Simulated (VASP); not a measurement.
# Electron bands of Mg₂Ge by LDA, PBE and r²SCAN

Mg₂Ge, cubic, space group Fm3̄m (No. 225); a = 6.369 Å. The same cell and path were run with LDA, PBE and r²SCAN in VASP. Each set has its zero at its own valence-band top.

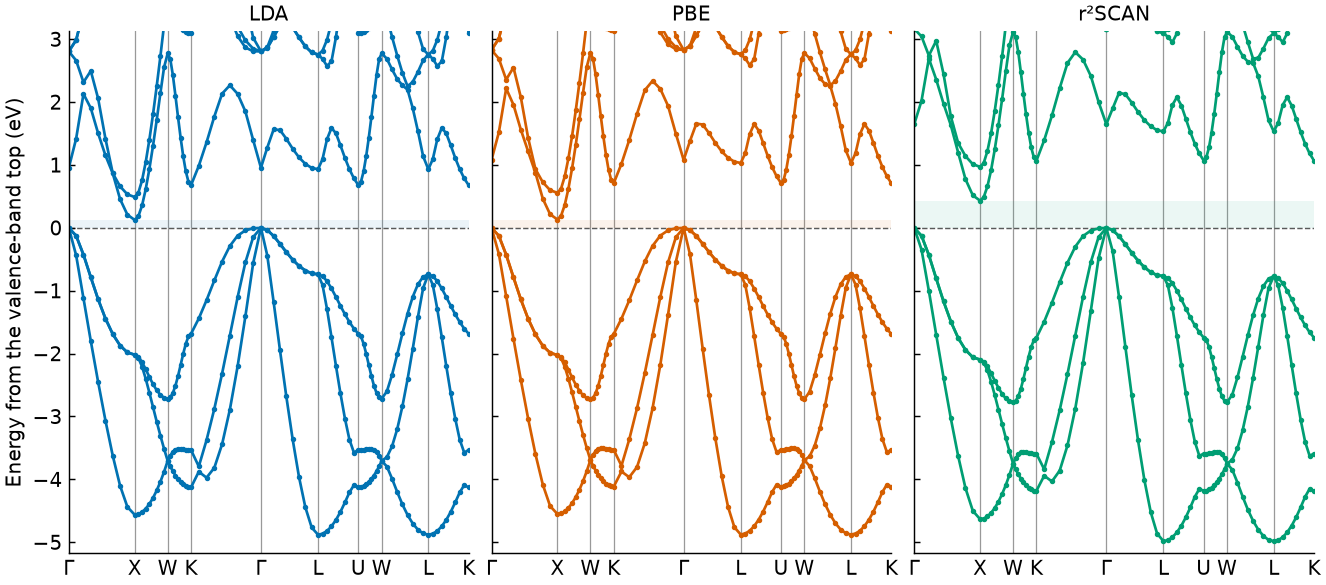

```
functional  gap on the path (eV)  smallest vertical gap (eV)  valence top  conduction bottom
       LDA                  0.13                        0.96            Γ                  X
       PBE                  0.13                        1.08            Γ                  X
    r²SCAN                  0.43                        1.65            Γ                  X
```

r²SCAN gives the widest gap on this path, 0.43 eV, and LDA the narrowest, 0.13 eV: 0.30 eV apart. Both band edges stay at the same points. Spin–orbit coupling isn't included.

Values given without a source come from calculations.

Measured cost of the runs behind these results (VASP, SCF and bands, Mg2Ge, 3 atoms, k-mesh 6×6×6, cutoff 360 eV), all on 4 MPI ranks of Intel Xeon Platinum 8559C (Emerald Rapids), shared host:

| level | wall time |
| --- | --- |
| LDA | 9.2 s |
| PBE | 13 s |
| r2SCAN | 36 s |
